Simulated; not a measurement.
**A Fermi-surface study of a Bi₂Pd monolayer (space group of the slab cell P4/mmm)**

Input

```yaml
crystal:
  lattice:
    - [3.362, 0.0, 0.0]
    - [0.0, 3.362, 0.0]
    - [0.0, 0.0, 16.557342]
  atoms:
    - { symbol: Bi, position: [0.0, 0.0, 0.39257509] }
    - { symbol: Bi, position: [0.0, 0.0, 0.60742491] }
    - { symbol: Pd, position: [0.5, 0.5, 0.5] }
basis:
  ecutwfc: 420
kpoints:
  mp_grid: { grid: [20, 20, 1] }
hamiltonian:
  xc: pbe
scf:
  occupations: { method: gaussian, width: 0.05 }
output:
  forces: true
  eigenvalues: true
  eigenstates:
    nscf_kmesh: { grid: [36, 36, 1] }
    top_band: c12
    de_dk: true
    localisation: true
checkpoint:
  write: ck
  compress: false
  write_wavefunctions: false
  write_every: 100000
magnetization:
  noncollinear: true
  spin_orbit: true
```

Run with:

```sh
dft run input.yaml --threads 1 --pin off --max-ram 3072MiB --backend cpu --events-out ev --progress --plain --runs-dir out
```

These are results of DFT PBE, spin-orbit coupling, plane waves, PAW; levels and slopes on a dense k mesh at the converged density, not measurements. Non-magnetic. With an inversion centre and no moment every band is doubly degenerate; a pair is shown and named once. k mesh for the levels: 36×36×1. Unrelaxed database geometry.

## 1. The sheets

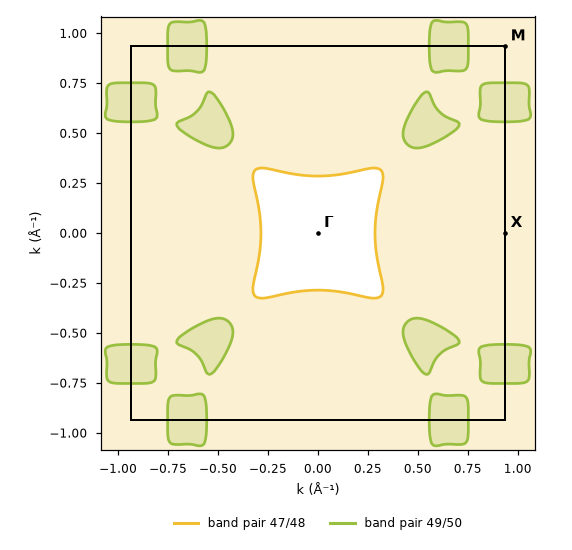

Fermi surface of this layer. Contours mark where each band crosses the level; filled states are shaded.

Q: What does each sheet look like, and where are the electron and hole pockets?

A: Two doubly degenerate bands cross the Fermi level.

Band pair 47/48: one hole pocket centred at Γ (11 % of the zone).
Band pair 49/50: four electron pockets on the X–M line (each 1.4 % of the zone) and four electron pockets on the M–Γ line (each 1.3 % of the zone).
The shape of the surface of band pair 49/50 changes its kind within 0.03 eV of this level, so small parts may appear, vanish, join or separate.

## 2. Shifting the Fermi level

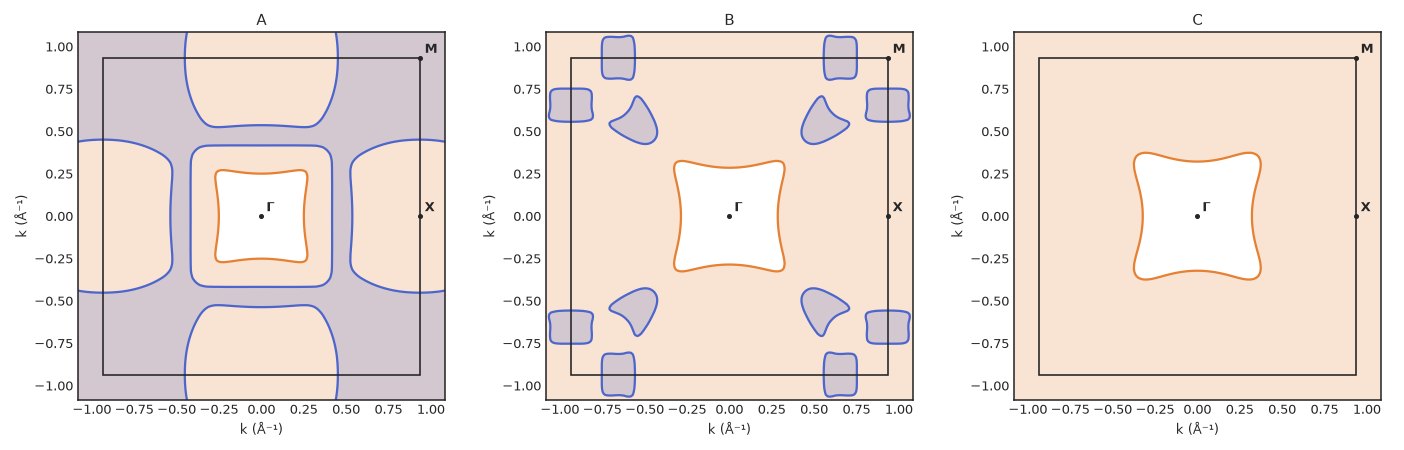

Constant-energy contours of this layer at the Fermi level, 0.25 eV below it and 0.25 eV above it, in shuffled order (rigid bands, one colour a band; states under the level are shaded).

Q: Order the panels by energy.

A: C lies 0.25 eV below, B is the Fermi surface and A lies 0.25 eV above: electron regions grow and hole regions shrink with energy.

Q: What does the calculation give for the electrons per cell that each shift takes, and for the density of states?

A: Lowering the level removes 0.28 electrons per primitive cell and raising it adds 0.68. The density of states goes from 0.28 through 7.2 to 2.0 states/eV.

## 3. Cuts and bands

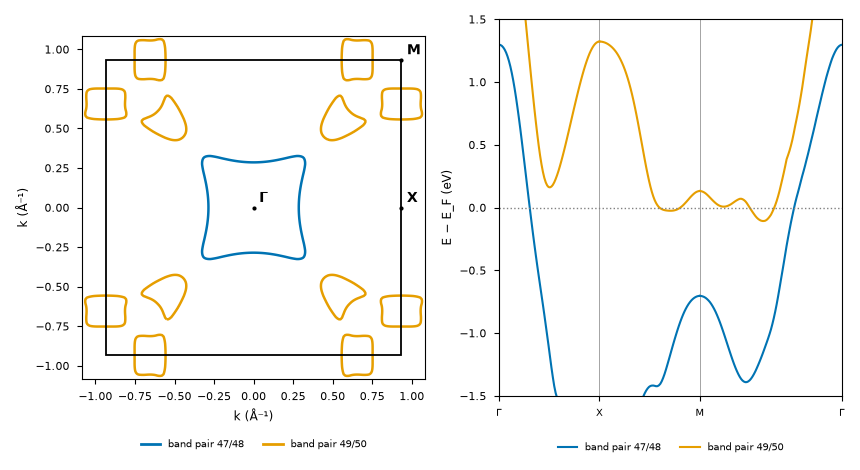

This layer: cut through the Fermi surface in the plane of the sheet, and the bands that cross the Fermi level.

Q: For each band, read its level at the labelled points (eV from the Fermi level).

A:
| band | Γ | M | X |
| --- | --- | --- | --- |
| band pair 47/48 | +1.30 | −0.70 | below |
| band pair 49/50 | above | +0.13 | +1.32 |

Negative values are filled states; "above" and "below" lie outside the plotted window.

Necks and pockets thinner than about two mesh steps aren't resolved, so separate pockets may in truth be joined.

Time for the whole run: 12 min on 1 thread of Arm Neoverse V2 (shared host), peak memory 1.9 GiB.
